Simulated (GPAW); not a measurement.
# MgS (Niningerite): optical spectrum from first principles

Aim: the dielectric function of MgS (Niningerite), and the optical constants that follow from it.

Method: DFT, PBE, plane-wave PAW (GPAW data sets), scalar-relativistic, RPA, optical limit, in GPAW 26.7.0.

**1. Starting point**

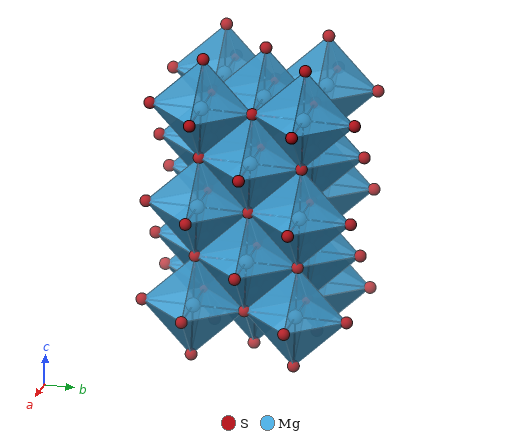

The starting structure, seen slightly off an axis (sulfur red, magnesium blue). 1×1×2 cells are drawn. This picture shows the conventional cell, with its axes. Some periodic images of atoms are drawn too.

As a file:

```
S Mg
1.0
     0.00000    2.60165    2.60165
     2.60165    0.00000    2.60165
     2.60165    2.60165    0.00000
S Mg
1 1
Direct
  0.50000 0.50000 0.50000
  0.00000 0.00000 0.00000
```

**2. Ground state**

First the ground state: is it a metal or has it a gap?

This step: DFT, PBE, plane-wave PAW (GPAW data sets), scalar-relativistic, ground state (GPAW 26.7.0).

gs.py

```python
from ase import Atoms
from ase.dft.bandgap import bandgap
from gpaw import GPAW, PW, FermiDirac

atoms = Atoms(['S', 'Mg'],
              cell=[[0.000000000000, 2.601650000000, 2.601650000000],
                    [2.601650000000, 0.000000000000, 2.601650000000],
                    [2.601650000000, 2.601650000000, 0.000000000000]],
              scaled_positions=[[0.500000000000, 0.500000000000, 0.500000000000],
                                [0.000000000000, 0.000000000000, 0.000000000000]],
              pbc=[True, True, True])
atoms.calc = GPAW(mode=PW(500), xc='PBE', kpts={'size': (7, 7, 7), 'gamma': True},
                  occupations=FermiDirac(0.05), maxiter=150, txt='gs.txt')
print('energy (eV)', atoms.get_potential_energy())
print('Fermi level (eV)', atoms.calc.get_fermi_level())
print('valence electrons', atoms.calc.get_number_of_electrons())
print('gap (eV)', bandgap(atoms.calc, output=None)[0])
print('direct gap (eV)', bandgap(atoms.calc, direct=True, output=None)[0])
atoms.calc.write('gs.gpw')
```

Run with:

```
> OMP_NUM_THREADS=1 python gs.py
```

Numbers of over 12 decimals in the logs are rounded to 6 here.

Output:

```text
__  _  _
 | _ |_)|_||  |
 |__||  | ||/\| - 26.7.0

Versions:
  Python: 3.12.14
  ASE:    3.29.0
  Numpy:  2.5.5
  Scipy:  1.18.1
  Libxc:  7.0.0

Input parameters:
  mode=PW(ecut=500.0),
  kpts=MonkhorstPack(size=(7, 7, 7), gamma=True),
  maxiter=150,
  occupations=Occupations(name='fermi-dirac', width=0.05, fixmagmom=False),
  xc=XC(name='PBE')

Diagonalizing LCAO Hamiltonian
Converting LCAO to pw mode

               S

       Mg

Atoms  # Å, Bohr magnetons
|   | symbol |        x |        y |        z |    initial magnetic moments |
| 0 |      S | 2.601650 | 2.601650 | 2.601650 | ( 0.0000,  0.0000,  0.0000) |
| 1 |     Mg | 0.000000 | 0.000000 | 0.000000 | ( 0.0000,  0.0000,  0.0000) |

Unit cell  # Å
| periodic |        x |        y |        z |  lengths |    angles |
|      yes | 0.000000 | 2.601650 | 2.601650 | 3.679289 | 60.000000 |
|      yes | 2.601650 | 0.000000 | 2.601650 | 3.679289 | 60.000000 |
|      yes | 2.601650 | 2.601650 | 0.000000 | 3.679289 | 60.000000 |

Number of symmetries: 48
Symmetry operations  # r_c * U_cc + t_c -> r_c
|    | kind |            matrix            |
|  0 |  σ   |  1, 0, 0,  1, 0,-1,  1,-1, 0 |
|  1 |  C2  |  1, 0, 0,  1,-1, 0,  1, 0,-1 |
|  2 |  E   |  1, 0, 0,  0, 1, 0,  0, 0, 1 |
|  3 |  σ   |  1, 0, 0,  0, 0, 1,  0, 1, 0 |
|  4 |  C4  |  1, 0,-1,  1, 0, 0,  1,-1, 0 |
|  5 |  S6  |  1, 0,-1,  1,-1, 0,  1, 0, 0 |
|  6 |  σ   |  1, 0,-1,  0, 1,-1,  0, 0,-1 |
|  7 |  C3  |  1, 0,-1,  0, 0,-1,  0, 1,-1 |
|  8 |  S6  |  1,-1, 0,  1, 0, 0,  1, 0,-1 |
|  9 |  C4  |  1,-1, 0,  1, 0,-1,  1, 0, 0 |
| 10 |  C3  |  1,-1, 0,  0,-1, 1,  0,-1, 0 |
| 11 |  σ   |  1,-1, 0,  0,-1, 0,  0,-1, 1 |
| 12 |  σ   |  0, 1, 0,  1, 0, 0,  0, 0, 1 |
| 13 |  C4  |  0, 1, 0,  0, 1,-1, -1, 1, 0 |
| 14 |  C3  |  0, 1, 0,  0, 0, 1,  1, 0, 0 |
| 15 |  S6  |  0, 1, 0, -1, 1, 0,  0, 1,-1 |
| 16 |  C2  |  0, 1,-1,  1, 0,-1,  0, 0,-1 |
| 17 |  σ   |  0, 1,-1,  0, 1, 0, -1, 1, 0 |
| 18 |  S4  |  0, 1,-1,  0, 0,-1,  1, 0,-1 |
| 19 |  C4  |  0, 1,-1, -1, 1, 0,  0, 1, 0 |
| 20 |  C3  |  0, 0, 1,  1, 0, 0,  0, 1, 0 |
| 21 |  σ   |  0, 0, 1,  0, 1, 0,  1, 0, 0 |
| 22 |  S6  |  0, 0, 1,  0,-1, 1, -1, 0, 1 |
| 23 |  C4  |  0, 0, 1, -1, 0, 1,  0,-1, 1 |
| 24 |  S4  |  0, 0,-1,  1, 0,-1,  0, 1,-1 |
| 25 |  C3  |  0, 0,-1,  0, 1,-1,  1, 0,-1 |
| 26 |  C2  |  0, 0,-1,  0,-1, 0, -1, 0, 0 |
| 27 |  S6  |  0, 0,-1, -1, 0, 0,  0,-1, 0 |
| 28 |  S4  |  0,-1, 1,  1,-1, 0,  0,-1, 0 |
| 29 |  C4  |  0,-1, 1,  0, 0, 1, -1, 0, 1 |
| 30 |  C2  |  0,-1, 1,  0,-1, 0,  1,-1, 0 |
| 31 |  σ   |  0,-1, 1, -1, 0, 1,  0, 0, 1 |
| 32 |  C3  |  0,-1, 0,  1,-1, 0,  0,-1, 1 |
| 33 |  S6  |  0,-1, 0,  0, 0,-1, -1, 0, 0 |
| 34 |  S4  |  0,-1, 0,  0,-1, 1,  1,-1, 0 |
| 35 |  C2  |  0,-1, 0, -1, 0, 0,  0, 0,-1 |
| 36 |  C2  | -1, 1, 0,  0, 1, 0,  0, 1,-1 |
| 37 |  S6  | -1, 1, 0,  0, 1,-1,  0, 1, 0 |
| 38 |  S4  | -1, 1, 0, -1, 0, 1, -1, 0, 0 |
| 39 |  C3  | -1, 1, 0, -1, 0, 0, -1, 0, 1 |
| 40 |  S6  | -1, 0, 1,  0, 0, 1,  0,-1, 1 |
| 41 |  C2  | -1, 0, 1,  0,-1, 1,  0, 0, 1 |
| 42 |  C3  | -1, 0, 1, -1, 1, 0, -1, 0, 0 |
| 43 |  S4  | -1, 0, 1, -1, 0, 0, -1, 1, 0 |
| 44 |  C2  | -1, 0, 0,  0, 0,-1,  0,-1, 0 |
| 45 |  i   | -1, 0, 0,  0,-1, 0,  0, 0,-1 |
| 46 |  σ   | -1, 0, 0, -1, 1, 0, -1, 0, 1 |
| 47 |  C2  | -1, 0, 0, -1, 0, 1, -1, 1, 0 |

BZ-sampling:
  Number of BZ points: 343
  Number of IBZ points: 20

  Monkhorst-Pack size: [7, 7, 7]
  Monkhorst-Pack shift: [0, 0, 0]

K-points  # in reciprocal-cell coordinates
|     |                                coordinates |     weight |
|   0 | (  0.00000000,   0.00000000,   0.00000000) | 0.00291545 |
|   1 | (  0.14285714,   0.14285714,   0.00000000) | 0.01749271 |
|   2 | (  0.14285714,   0.14285714,   0.14285714) | 0.02332362 |
|   3 | (  0.28571429,   0.14285714,   0.14285714) | 0.03498542 |
|   4 | (  0.28571429,   0.28571429,   0.00000000) | 0.01749271 |
|   5 | (  0.28571429,   0.28571429,   0.14285714) | 0.06997085 |
|   6 | (  0.28571429,   0.28571429,   0.28571429) | 0.02332362 |
|   7 | (  0.42857143,  -0.28571429,  -0.28571429) | 0.03498542 |
|   8 | (  0.42857143,   0.28571429,  -0.42857143) | 0.13994169 |
|   9 | (  0.42857143,   0.28571429,  -0.28571429) | 0.06997085 |
| ... |                                            |            |
|  19 | (  0.42857143,   0.42857143,   0.42857143) | 0.02332362 |

Plane wave coefficients: 911
Cutoff: 500.0 eV

Spin-components: 1 (collinear spins)
Bands:           12
Projectors:      10
Spin-degeneracy: 2
Datatype:        complex128

Parallelization:
  kpt:    1
  domain: 1
  band:   1

Density:
  Valence electrons: 16.0
  Components: 1
  Grid points: [20 20 20]
  Charge: 0.0  # |e|

Potential:
  Grid points: [20 20 20]

species:
  S:
    name:    Sulfur
    id:
    Z:       16.0
    valence: 6
    core:    10
    charge:  0.0  # [|e|]
    compensation charges:
      type: gauss
      rc: 0.24  # [Å]
      lmax: 2
    cutoffs:
      filter: 1.77  # [Å]
      core: 1.66  # [Å]
    projectors
    | kind |    occ | energy [eV] | rcut [Å] |
    |   3s |  2.000 |     -17.254 |    0.974 |
    |   3p |  4.000 |      -7.008 |    0.979 |
    |    s |        |       9.957 |    0.974 |
    |    p |        |      20.203 |    0.979 |
    |    d |        |       0.000 |    0.900 |

    Using partial waves for S as LCAO basis

  Mg:
    name:    Magnesium
    id:
    Z:       12.0
    valence: 10
    core:    2
    charge:  0.0  # [|e|]
    compensation charges:
      type: gauss
      rc: 0.33  # [Å]
      lmax: 2
    cutoffs:
      filter: 1.86  # [Å]
      core: 0.54  # [Å]
    projectors
    | kind |    occ | energy [eV] | rcut [Å] |
    |   2s |  2.000 |     -79.840 |    1.090 |
    |   3s |  2.000 |      -4.705 |    1.090 |
    |   2p |  6.000 |     -46.613 |    1.085 |
    |   3p |  0.000 |      -1.330 |    1.085 |
    |    d |        |       0.000 |    1.037 |

    Using partial waves for Mg as LCAO basis

Reference energy: -16307.264786  # eV

eigensolver:
  PPCG
  Converge bands: occupied
  niter=2

density mixing:
  MSR1-Mixer
  Pratt-step length: 0.05
  Maximum mixing coefficient: 0.75
  Old densities: 10
  SVD Regularization: 0.005
  Good broyden scale: 1.0
  Trust region scale: 1.0
  Backstep threshold: 4.0
  History deletion threshold: 6.0
  Fourier metric: weight=20.0, sigma=0.015

occupation numbers:
  Fermi-Dirac:
    width: 0.0500  # eV

poisson solver:
  ecut: 4000.0  # eV

xc functional:
  name: PBE with 2 nearest neighbor stencil

convergence criteria:
- Maximum [total energy] change in last 3 cyles: 0.0005 eV / valence electron
- Maximum integral of absolute [dens]ity change: 0.0001 electrons / valence electron
- Maximum integral of absolute [eigenst]ate change: 4e-08 eV^2 / valence electron
maximum number of iterations: 150

SCF iterations
|iter     |      energy | eigst |  dens |
|iter:   1||   -8.895947 | +0.12 |       |
|iter:   2||   -8.832044 | -2.20 | -1.15 |
|iter:   3||   -8.582955 | -1.24 | -1.18 |
|iter:   4||   -8.589253 | -2.60 | -1.77 |
|iter:   5||   -8.590949c| -3.30 | -2.17 |
|iter:   6||   -8.590966c| -5.37 | -3.36 |
|iter:   7||   -8.590969c| -6.31 | -3.79 |
|iter:   8||   -8.590969c| -8.11c| -4.76c|

Converged in 8 steps
SCF loop duration: 3.025 s (0.378 s/step)
Energy contributions relative to reference atoms: (reference = -16307.264786)

Energy contributions:
  Kinetic:           7.332313
  Coulomb:          -6.000458
  Zero:              0.020979
  External:          0.000000
  Xc:               -9.943803
  Entropy:          -0.000000
  Spinorbit:         0.000000
  ----------------------------
  Free energy:      -8.590969
  Extrapolated:     -8.590969

dipole moment: (-7.470902, -7.470902, -7.470902)  # |e|*Ang

Fermi level: 5.864
Eigenvalues  # (at kpt = [0.000, 0.000, 0.000])
| band index |      eig [eV] | occ [0-2] |
|          0 |       -70.202 |     2.000 |
|          1 |       -36.977 |     2.000 |
|          2 |       -36.977 |     2.000 |
|          3 |       -36.977 |     2.000 |
|          4 |        -8.029 |     2.000 |
|          5 |         4.635 |     2.000 |
|          6 |         4.635 |     2.000 |
|          7 |         4.635 |     2.000 |
|          8 |         8.359 |     0.000 |
|          9 |        12.558 |     0.000 |
|         10 |        17.891 |     0.000 |
|         11 |        17.891 |     0.000 |

Gap: 3.007 eV
Transition (v -> c):
  (s=0, k=0, n=7, [0.00, 0.00, 0.00]) -> (s=0, k=16, n=8, [0.43, 0.43, 0.00])
Direct/indirect transitions are different
Direct gap: 3.724 eV
Transition at: (s=0, k=0, n=7, [0.00, 0.00, 0.00])

--- standard output ---
energy (eV) -8.590969
Fermi level (eV) 5.863697
valence electrons 16.0
gap (eV) 3.007050
direct gap (eV) 3.724336
```

It took 4.7 s on 1 thread of Arm Neoverse V1, shared host; peak memory 0.13 GiB.

Read-outs, printed or worked out from the files:

```
energy                 : -8.591 eV
Fermi energy           : 5.864 eV
gap on the k-mesh      : 3.007 eV
direct gap on the mesh : 3.724 eV
electrons              : 16
```

There is a gap, 3.01 eV on this mesh (points off the mesh can give less), so no carriers' term is needed.

**3. Bands for the response**

At the fixed density, many empty bands are solved on the mesh of the response, since the spectrum sums over them.

This step: DFT, PBE, plane-wave PAW (GPAW data sets), scalar-relativistic, bands at fixed density (GPAW 26.7.0).

nscf.py

```python
from ase.dft.bandgap import bandgap
from gpaw import GPAW, FermiDirac

calc = GPAW('gs.gpw').fixed_density(kpts={'size': (12, 12, 12), 'gamma': True}, nbands=42, convergence={'bands': 36},
                                    occupations=FermiDirac(0.001), txt='nscf.txt')
print('gap (eV)', bandgap(calc, output=None)[0])
print('direct gap (eV)', bandgap(calc, direct=True, output=None)[0])
print('top band over the Fermi level (eV)', min(calc.get_eigenvalues(kpt=k)[35] for k in range(len(calc.get_ibz_k_points()))) - calc.get_fermi_level())
calc.write('full.gpw', mode='all')
```

Run with:

```
> OMP_NUM_THREADS=1 python nscf.py
```

Output:

```text
Diagonalizing LCAO Hamiltonian
Converting LCAO to pw mode
convergence criteria:
- Maximum integral of absolute [eigenst]ate change: 4e-08 eV^2 / valence electron
maximum number of iterations: 150

SCF iterations
|iter     |      energy | eigst |  dens |
|iter:   1||             | +3.71 |       |
|iter:   2||             | +2.38 |       |
|iter:   3||             | +1.43 |       |
|iter:   4||             | +0.57 |       |
|iter:   5||             | -0.12 |       |
|iter:   6||             | -0.83 |       |
|iter:   7||             | -1.51 |       |
|iter:   8||             | -2.21 |       |
|iter:   9||             | -2.95 |       |
|iter:  10||             | -3.69 |       |
|iter:  11||             | -4.48 |       |
|iter:  12||             | -5.22 |       |
|iter:  13||             | -5.95 |       |
|iter:  14||             | -6.63 |       |
|iter:  15||             | -7.28 |       |
|iter:  16||             | -7.76c|       |
SCF steps: 16
  __  _  _
 | _ |_)|_||  |
 |__||  | ||/\| - 26.7.0

Versions:
  Python: 3.12.14
  ASE:    3.29.0
  Numpy:  2.5.5
  Scipy:  1.18.1
  Libxc:  7.0.0

Input parameters:
  mode=PW(ecut=500.0),
  convergence={'bands': 36},
  gpts=array([20, 20, 20]),
  kpts=MonkhorstPack(size=(12, 12, 12), gamma=True),
  maxiter=150,
  nbands=42,
  occupations=Occupations(name='fermi-dirac', width=0.001, fixmagmom=False),
  parallel={},
  xc=XC(name='PBE')

--- standard output ---
gap (eV) 2.793744
direct gap (eV) 3.724336
top band over the Fermi level (eV) 38.066796
```

Wall time 62 s (1 thread); peak memory 0.19 GiB.

This step gave:

* gap on the k-mesh: 2.794 eV

**4. Dielectric function, RPA**

Transitions between filled and empty bands, summed over the zone, give the optical response, so mesh, band count and broadening shape it.

The induced potential is part of this response.

This step: DFT, PBE, plane-wave PAW (GPAW data sets), scalar-relativistic, RPA, optical limit (GPAW 26.7.0).

df.py

```python
from gpaw.response.df import DielectricFunction

df = DielectricFunction('full.gpw', frequencies={'type': 'nonlinear', 'domega0': 0.03, 'omega2': 8},
                        ecut=50,
                        eta=0.15,
                        nbands=36,
                        txt='df.txt')
for direction in ['x']:
    df.get_dielectric_function(xc='RPA', direction=direction, filename=f'df_{direction}.csv')
```

Run with:

```
> OMP_NUM_THREADS=1 python df.py
```

Output:

```text
Using integrator: PointIntegrator
NonLinearFrequencyDescriptor(from 0.000 to 120.724 eV, 556 points)
Nonperiodic BCs:  [False False False]
Using integrator: PointIntegrator
NonLinearFrequencyDescriptor(from 0.000 to 120.724 eV, 556 points)
Nonperiodic BCs:  [False False False]

Calculating chi0 body with:
    Ground state adapter containing:
    Number of spins: 1
    Number of kpoints: 1728
    Number of irreducible kpoints: 72
    Number of completely occupied states: 8
    Number of partially occupied states: 8

    Linear response parametrization:
    q_c: [0.0, 0.0, 0.0]
    Number of frequency points: 556
    Planewave cutoff: 50.0
    Number of bands: 36
    Number of planewaves: 27
    Broadening (eta): 0.15

Integrating chi0 body.

Symmetries of q_c:
    Direct symmetries (Uq -> q): 48
    Indirect symmetries (TUq -> q): 0
In total 48 allowed symmetries.

72 groups of equivalent kpoints. 95.833333% reduction.

Integral kind: spectral function

Calculating chi0 optical extensions with:
    Ground state adapter containing:
    Number of spins: 1
    Number of kpoints: 1728
    Number of irreducible kpoints: 72
    Number of completely occupied states: 8
    Number of partially occupied states: 8

    Linear response parametrization:
    Number of frequency points: 556
    Planewave cutoff: 50.0
    Number of bands: 36
    Number of planewaves: 27
    Broadening (eta): 0.15
Integrating chi0 head and wings.

Symmetries of q_c:
    Direct symmetries (Uq -> q): 48
    Indirect symmetries (TUq -> q): 0
In total 48 allowed symmetries.

72 groups of equivalent kpoints. 95.833333% reduction.

Integral kind: spectral function wings
```

Run time: 7.8 s. Hardware: 1 thread; peak memory 0.22 GiB.

Numbers from this step:

* electronic dielectric constant ε∞, mean over x, y and z (by symmetry where fewer were run): 5.021
* main peak of Im epsilon, first axis: 6.234 eV

Some rows of df_x.csv (energy; Re and Im without local fields; Re and Im with them):

```text
0.000000, 5.854717, 0.000000, 5.021502, 0.000000
0.429336, 5.875940, 0.014946, 5.038375, 0.011883
0.878195, 5.945015, 0.031621, 5.093303, 0.025150
1.347938, 6.074110, 0.051657, 5.196009, 0.041114
1.840057, 6.283963, 0.077880, 5.363139, 0.062077
2.356191, 6.611888, 0.116009, 5.624881, 0.092769
2.898142, 7.133028, 0.180619, 6.043013, 0.145654
3.467895, 8.040002, 0.343718, 6.782133, 0.288351
4.067647, 9.696577, 0.982807, 8.113519, 0.872619
4.699832, 11.829423, 3.385027, 9.626620, 2.792747
5.367152, 11.625752, 8.967762, 9.237068, 7.159830
6.072622, 5.924017, 14.787500, 5.044916, 11.281469
6.819608, 0.959437, 9.599882, 0.562947, 6.836398
7.611886, -0.630834, 9.053584, 0.273542, 5.434572
8.453705, -4.001341, 7.897054, -0.074044, 6.482787
9.349861, -3.185286, 3.329387, -1.685319, 3.467239
10.305790, -2.730130, 2.930745, -1.145933, 3.134573
11.327680, -2.174516, 1.709630, -1.101909, 2.349909
12.422601, -1.453193, 1.070510, -0.875895, 1.486115
13.598673, -1.119935, 0.576294, -1.048437, 1.236948
```

Values under the direct gap are tails of Lorentzian lines. The Im ε, E ∥ x by photon energy; read off at these points:

```
photon energy (eV)  Im ε, E ∥ x
              0.00            0
              0.50       0.0139
              1.00       0.0290
              1.50       0.0470
              2.00       0.0704
              2.50        0.104
              3.00        0.160
              3.50        0.307
              4.00        0.705
              4.50         1.84
              5.00         4.49
              5.50         8.07
              6.00         10.8
              6.23         13.0
              6.50         8.05
              7.00         6.60
              7.50         5.62
              8.00         5.22
              8.50         6.58
              9.00         4.03
              9.50         3.15
             10.00         3.01
             10.50         2.74
             11.00         2.45
             11.50         2.18
             12.00         1.79
             12.50         1.50
             13.00         1.34
             13.50         1.36
```

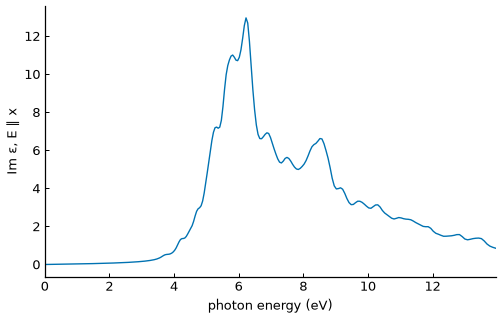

Im ε, E ∥ x, plotted against photon energy.

Re ε, E ∥ x against photon energy:

```csv
photon energy (eV),"Re ε, E ∥ x"
0,5.02
1,5.12
2,5.43
3,6.15
4,7.89
5,10.8
6,5.28
7,-0.0741
8,0.930
9,-1.81
10,-1.13
11,-1.02
12,-1.22
13,-0.928
```

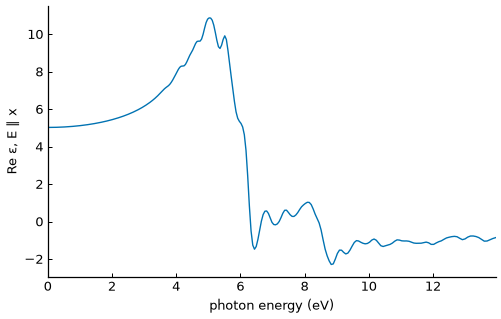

Re ε, E ∥ x against photon energy.

The loss function −Im 1/ε at q → 0, E ∥ x has structure finer than the step of the table below, so its rows give means over 1 eV, whole bins alone (the curve runs from 0 to 14.0 eV). Peaks (eV: height): 13.2: 0.563.

Values under the direct gap are tails of Lorentzian lines. The loss function −Im 1/ε at q → 0, E ∥ x by energy loss; means over each step:

```csv
energy loss (eV),"loss function −Im 1/ε at q → 0, E ∥ x"
1,0.00112
2,0.00240
3,0.00441
4,0.0133
5,0.0362
6,0.0737
7,0.160
8,0.177
9,0.196
10,0.284
11,0.342
12,0.412
13,0.519
```

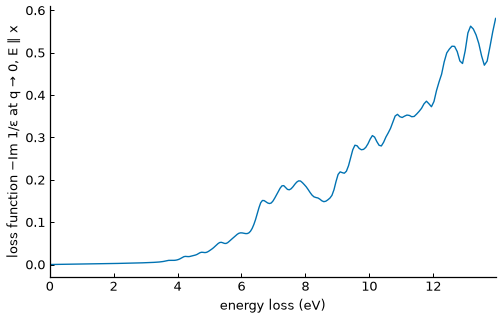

Loss function −Im 1/ε at q → 0, E ∥ x, plotted against energy loss.

The reflectivity at normal incidence, E ∥ x has structure finer than the step of the table below, so its rows give means over 1 eV, whole bins alone (the curve runs from 0 to 14.0 eV). Peaks (eV: height): 6.3: 45.8, 8.8: 43.9, 10.4: 37.1, 12.0: 39.8.

Table of reflectivity at normal incidence, E ∥ x by photon energy; means over each step:

```csv
photon energy (eV),"reflectivity at normal incidence, E ∥ x (%)"
1,15.0
2,16.0
3,18.2
4,22.7
5,30.3
6,39.8
7,34.1
8,30.7
9,40.2
10,34.7
11,35.0
12,37.3
13,35.2
```

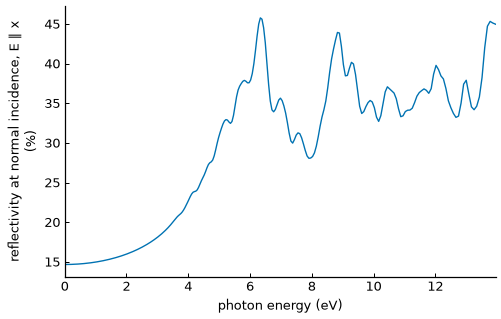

Reflectivity at normal incidence, E ∥ x against photon energy.

The refractive index n and extinction k by photon energy:

| photon energy (eV) | n | k |
| --- | --- | --- |
| 0 | 2.24 | 0 |
| 1 | 2.26 | 0.00642 |
| 2 | 2.33 | 0.0151 |
| 3 | 2.48 | 0.0323 |
| 4 | 2.81 | 0.125 |
| 5 | 3.36 | 0.668 |
| 6 | 2.94 | 1.84 |
| 7 | 1.81 | 1.83 |
| 8 | 1.77 | 1.48 |
| 9 | 1.14 | 1.76 |
| 10 | 1.02 | 1.47 |
| 11 | 0.906 | 1.36 |
| 12 | 0.688 | 1.30 |
| 13 | 0.592 | 1.13 |

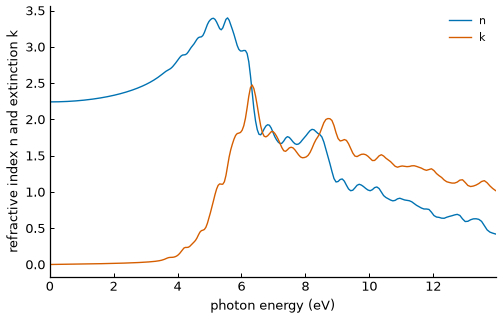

Refractive index n and extinction k against photon energy.

At chosen wavelengths:

```
wavelength (nm)     n      k  R (%)     1/α
            800  2.29  0.011   15.4  6.0 µm
            633  2.33  0.015   15.9  3.4 µm
            405  2.49  0.034   18.3  944 nm
            365  2.58  0.050   19.5  586 nm
            308  2.83  0.134   22.9  183 nm
            248  3.36  0.667   30.9   30 nm
            193  2.03  2.355   44.9  6.5 nm
```

Below the direct gap, k and the depth come from the tails of the Lorentzian lines, not from transitions.

Rows near the edge hang on the gap, which this functional as a rule makes too small, and phonon-assisted absorption is left out.

**5. Outcome**

```
electronic dielectric constant ε∞, mean over x, y and z (by symmetry where fewer were run) (RPA) : 5.02
main peak of Im epsilon, first axis                                                              : 6.23 eV
```

At this level (PBE, RPA) MgS has ε∞ = 5.02 and n = 2.25 at 1550 nm, and Im ε peaks at 6.2 eV. On the mesh the gap is 2.79 eV and the least direct gap 3.72 eV, so on this mesh the band edges lie at different points. Local fields change the static value along x from 5.85 to 5.02 (-14 %). Distinct maxima of Im ε, read by a parabola through the highest points, lie at 6.23 eV (13) and 8.54 eV (6.6). Excitons and phonon-assisted transitions are missing; PBE gaps are as a rule too small, which pulls the onset down and ε∞ up. The sum runs over mesh points, so small or evenly spaced maxima can still be ripples of the mesh.

[Machine, clock and banner lines and Python warnings are left out of the logs.]

[Logs are printed without paths, hosts, clocks, repeated set-up lines and the standing remarks that a program may print on its own settings, such as how far it seeks lower states.]

[Hosts, paths, dates, database ids (printed as entryN), source tags and the programs' standing remarks are cut or masked in the printed files.]
